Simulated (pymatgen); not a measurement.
# X-ray and neutron powder patterns of KHF₂

KHF₂ in the tetragonal space group I4/mcm; a = 5.670 Å and c = 6.810 Å. Both patterns were computed from this one structure by kinematic theory, for Cu Kα radiation (1.5418 Å) and neutrons of 1.225 Å (nuclear scattering alone). The axis d doesn’t depend on the wavelength, so lines of the same planes stand at the same place.

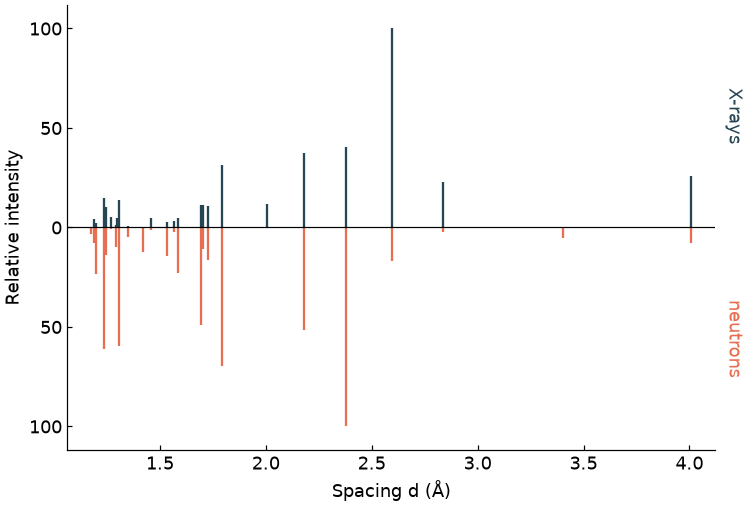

In the range that both cover, (112) (d = 2.595 Å) is the strongest line with X-rays and (211) (d = 2.376 Å) with neutrons. (211) goes from 40 % with X-rays to 100 % with neutrons. (112) goes from 100 % with X-rays to 17 % with neutrons. X-rays scatter from electrons, so K with 19 of them outweighs H with 1, and the atoms' scattering falls off towards small d. Neutrons scatter from nuclei, without such a fall-off, and with scattering lengths that have nothing to do with the number of electrons: 3.7 fm for K, 5.7 fm for F and −3.7 fm for H. The negative sign of H means a phase opposite to that of the other nuclei. The X-ray pattern was computed with the atoms at rest, the neutron pattern with B factors of 0.8 to 1.2 Å². Both patterns are scaled to their strongest line in the range shown; lines under about 0.5 % are missing.

Wall times of the underlying runs (pymatgen, KHF2), all on 1 thread of Arm Neoverse V1, shared host:

| run | wall time |
| --- | --- |
| X-ray powder pattern | 1.4 s |
| neutron powder pattern | 1.4 s |
